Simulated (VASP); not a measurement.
# GaS: electron bands by PBEsol and TB-mBJ

GaS (space group P6₃/mmc, No. 194), with a = 3.532 Å and c = 14.994 Å. The same cell and path were run with PBEsol and TB-mBJ in VASP. Each set has its zero at its own valence-band top.

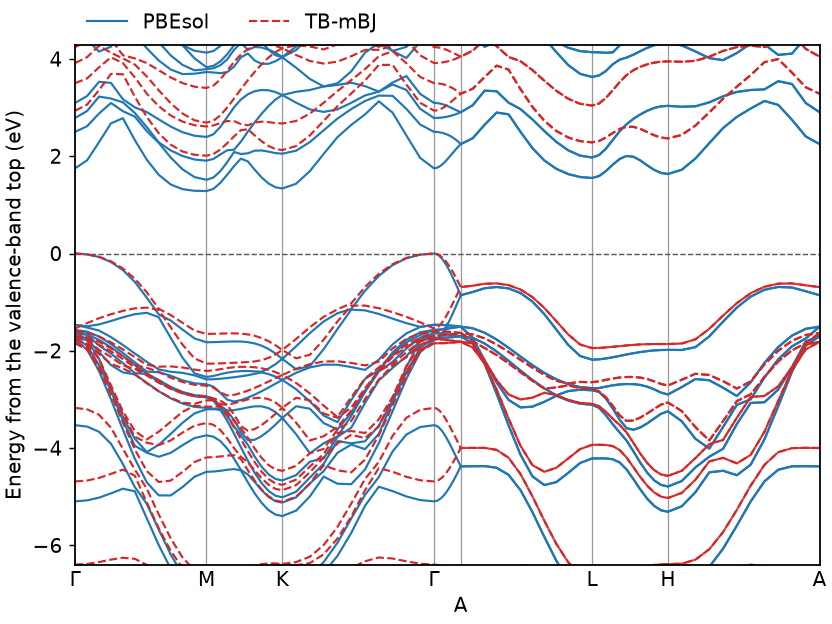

| functional | gap on the path (eV) | smallest vertical gap (eV) | valence top | conduction bottom |
| --- | --- | --- | --- | --- |
| PBEsol | 1.28 | 1.75 | Γ | M |
| TB-mBJ | 2.01 | 2.94 | Γ | M |

TB-mBJ gives the widest gap on this path, 2.01 eV, and PBEsol the narrowest, 1.28 eV: 0.73 eV apart. Both band edges stay at the same points.

Unless a measurement is named, the values are calculated.

Measured cost of the runs behind these results (VASP, SCF and bands, GaS, 8 atoms, k-mesh 6×6×2, cutoff 400 eV), all on 4 MPI ranks of Intel Xeon 6975P-C (Granite Rapids), shared host:

| level | wall time |
| --- | --- |
| PBEsol+D3(BJ) | 61 s |
| TB-mBJ | 2.1 min |
